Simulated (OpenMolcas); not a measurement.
Multiconfigurational calculation for Ti³⁺

- system: Ti³⁺, among 4 point charges of −1 e at 1.94 Å, square (D4h), whose field is part of the energies.
- method: state-averaged SS-CASPT2, IPEA shift 0.25, imaginary shift 0.1 hartree, closed shells 3s 3p correlated, active space 1 electron in the shell 3d, basis ANO-RCC-VTZP, DKH2 scalar Hamiltonian, spin-orbit coupling by RASSI with atomic mean-field integrals (OpenMolcas)

## The input
```
&GATEWAY
Coord
1

Ti 0.0 0.0 0.0
Basis=ANO-RCC-VTZP
Group=XYZ
NoMove
AngMom=0.0 0.0 0.0
AMFI
XField
2 Angstrom 0
1.940000 0.000000 0.000000 -1.000000
0.000000 1.940000 0.000000 -1.000000
&SEWARD
&RASSCF
FileOrb=start.orb
Symmetry=1
Spin=2
nActEl=1 0 0
Inactive=3 6
Ras2=5 0
CIRoot=5 5 1
SDav=5
CIMx=300
Iter=120 100
PrWF=0.3
OrbListing=Nothing
MaxOrb=0
>>> COPY $Project.JobIph JOB001
&RASSI
NrOfJobIphs=1 5
1 2 3 4 5
IphNames
JOB001
EJob
SpinOrbit
DIPRint=1.0
SOCoupling=1000.0
Subsets=2
Property=9
'ANGMOM' 1 'ANGMOM' 2 'ANGMOM' 3 'MLTPL  1' 1 'MLTPL  1' 2 'MLTPL  1' 3
'AMFI' 1 'AMFI' 2 'AMFI' 3
SOProperty=3
'ANGMOM' 1 'ANGMOM' 2 'ANGMOM' 3
>>> COPY JOB001 $Project.JobIph
&CASPT2
Multistate=5 1 2 3 4 5
NoMult
Frozen=2 3
IPEA=0.25
Imaginary=0.1
MaxIter=60
WThr=0.0 0.3 0.05
PrWF=0.5
NoMix
```

The file start.orb holds starting orbitals from an earlier step. A driver script formed the levels outside the program, from RASSI's spin-orbit matrix and the CASPT2 energies (for multi-state variants, the effective Hamiltonian), averaged over the components of each term or state. The log and the time are those of the CASPT2 step.

Hardware: 1 thread of Arm Neoverse V1, 24 GiB of memory available, shared host.

Launched with:
```bash
OMP_NUM_THREADS=1 MOLCAS_MEM=1689 MOLCAS_PROJECT=a pymolcas a.inp > a.log  # once for each step of the input, in one work folder
```

## Output (extracts)
```
--- CASPT2 ---
Orbital specifications:
      -----------------------

      Symmetry species                           1   2
                                                ag  au
      Frozen orbitals                            2   3
      Inactive orbitals                          1   3
      Active orbitals                            5   0
      Secondary orbitals                        22  23
      Deleted orbitals                           0   0
      Number of basis functions                 30  29
Type of calculation                        SS-CASPT2
      Fock operator                              state-specific
      IPEA shift                                 0.25
      Real shift                                 0.00
      Imaginary shift                            0.10
      The input orbitals will be transformed to quasi-canonical
Reference energy:        -854.3799880606
      E2 (Non-variational):      -0.2688798376
      Shift correction:          -0.0000881357
      E2 (Variational):          -0.2689679733
      Total energy:            -854.6489560339
      Residual norm:              0.0000000429
      Reference weight:           0.95702
      Contributions to the CASPT2 correlation energy
      Active & Virtual Only:         -0.0000000001
      One Inactive Excited:          -0.0544551615
      Two Inactive Excited:          -0.2144246760
Reference energy:        -854.3728702221
      E2 (Non-variational):      -0.2689812946
      Shift correction:          -0.0000879891
      E2 (Variational):          -0.2690692837
      Total energy:            -854.6419395058
      Residual norm:              0.0000000518
      Reference weight:           0.95704
      Contributions to the CASPT2 correlation energy
      Active & Virtual Only:          0.0000000001
      One Inactive Excited:          -0.0549575421
      Two Inactive Excited:          -0.2140237525
::    CASPT2 Root  1     Total energy:   -854.64895603
::    CASPT2 Root  2     Total energy:   -854.64193951
::    CASPT2 Root  3     Total energy:   -854.64194316
::    CASPT2 Root  4     Total energy:   -854.61504709
::    CASPT2 Root  5     Total energy:   -854.59730441
```

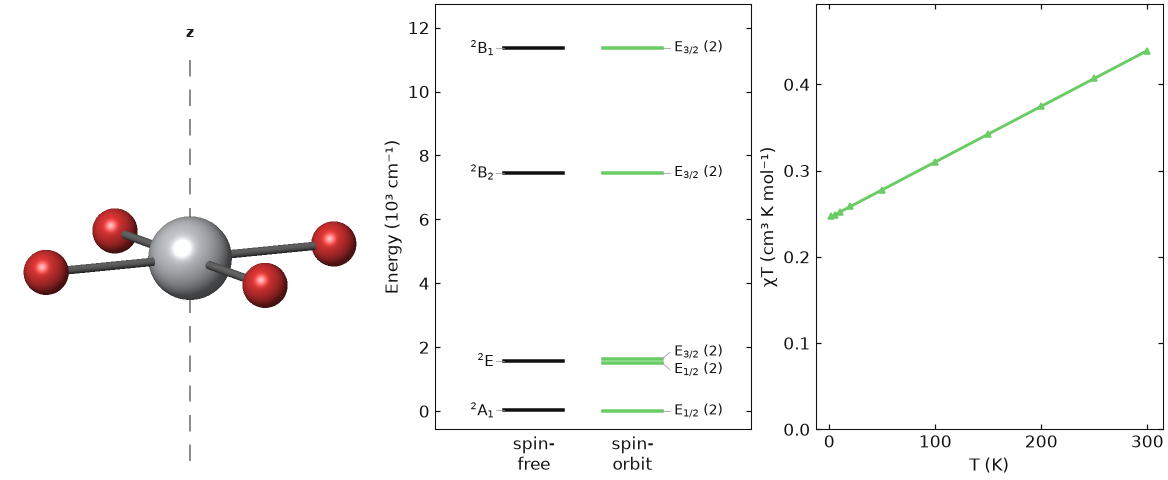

Ti³⁺ (3d) among 4 point charges of −1 e at 1.94 Å, arranged as: square (D4h), with its levels and susceptibility. Labels give the representation in O, Td, D4 or D3 as the site allows (double group for half-integer spin) where it could be assigned and, in brackets, the degeneracy; spin-free states, where drawn, share the zero of the spin-orbit levels. Powder susceptibility by Van Vleck's formula. The ground level is E₁/₂, a Kramers doublet, 100 % from states of spin multiplicity 2. Its principal g values are 1.41, 1.41 and 1.97. The next level lies at 1,510 cm⁻¹ (E₁/₂). The lowest spin-free state is ²A₁, from the free-ion D term; of the same spin there follow at 1,540 cm⁻¹ (²E), 7,440 cm⁻¹ (²B₂) and 11,300 cm⁻¹ (²B₁) above it. χT is 0.247 cm³ K mol⁻¹ at 2 K and 0.439 at 300 K, an effective moment of 1.87 μB.

## Summary

```tsv
quantity	value
outcome	converged
energy of the lowest spin-free term	−854.64896 hartree
energy of the lowest spin-orbit level	−854.64905 hartree
CASPT2 correlation energy	−0.2690 hartree
largest spread among components of a term	0.8 cm⁻¹
lowest reference weight	0.957
wall time	0.82 s
```

## Remarks

Caveats: point charges lack covalency, field too small at true ligand charges.
